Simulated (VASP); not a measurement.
# Bands of InBi along high-symmetry lines, by element

InBi, tetragonal, space group P4/nmm (No. 129); a = 5.071 Å and c = 4.834 Å. A PBEsol calculation by VASP (6 × 6 × 6 k-points). The size of the dots shows how much of each state lies on each element, as shares of the weight projected on atoms.

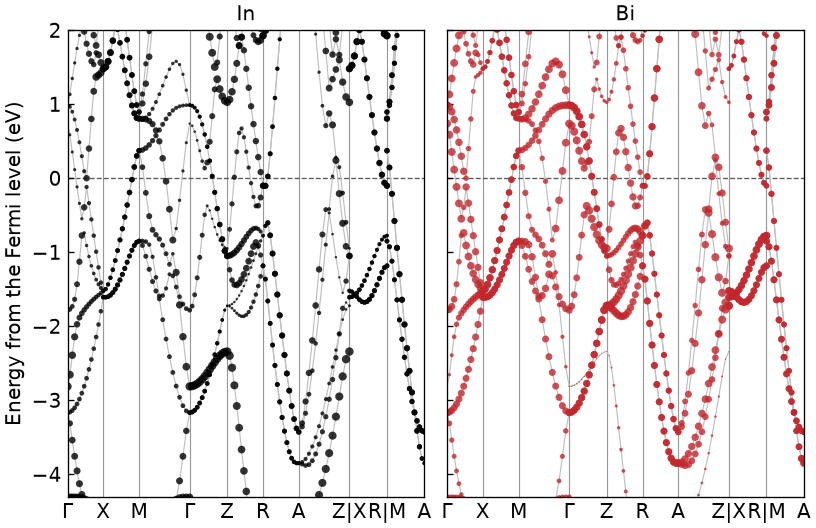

Within 0.3 eV of the Fermi level the states on these lines have 59 % of their weight on Bi and 41 % on In. Spin–orbit coupling is left out; with Bi and In in the crystal it would split and shift some of these bands, gaps included.

Run time: 91 s on 4 MPI ranks of AMD EPYC 7R43 (Zen 3), shared host (VASP, SCF and bands, PBEsol, InBi, 4 atoms, k-mesh 6×6×6, cutoff 400 eV).
